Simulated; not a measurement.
# Monte Carlo simulation of the spins in SrFeO₃

SrFeO₃ in the cubic space group Pm3̄m; a = 3.829 Å. Classical Heisenberg spins (512 of them), simulated by Monte Carlo with exchange couplings computed with PBEsol with a Hubbard term (U − J = 4.5 eV on Fe, a chosen value on which the result depends).

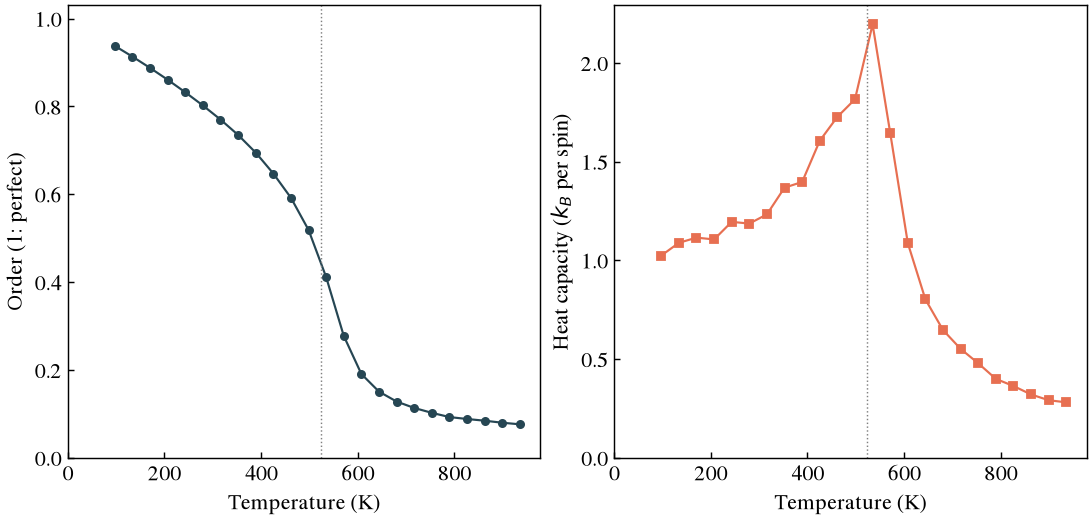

The heat capacity peaks near 523 K, where the ferromagnetic order breaks down; the grid of temperatures makes this uncertain by some 36 K. Mean-field theory with the same couplings puts the transition at 822 K, about 60 % higher, because it leaves out the fluctuations of neighbouring spins. Couplings and temperature belong to the order that was computed; the real material may order differently. Above the peak a little order remains because the simulated piece of crystal is finite, and the scatter of the points is statistical. Towards low temperature the heat capacity tends to one k_B per spin, not to zero: the spins are classical vectors.

Measured cost: 49 s on 4 threads of Arm Neoverse V1, shared host (SCF, exchange couplings and bands, from a saved state, PBEsol+U, spin-polarised, SrFeO3, 5 atoms, k-mesh 8×8×8, cutoff 420 eV). The earlier runs whose files it reads are not counted.
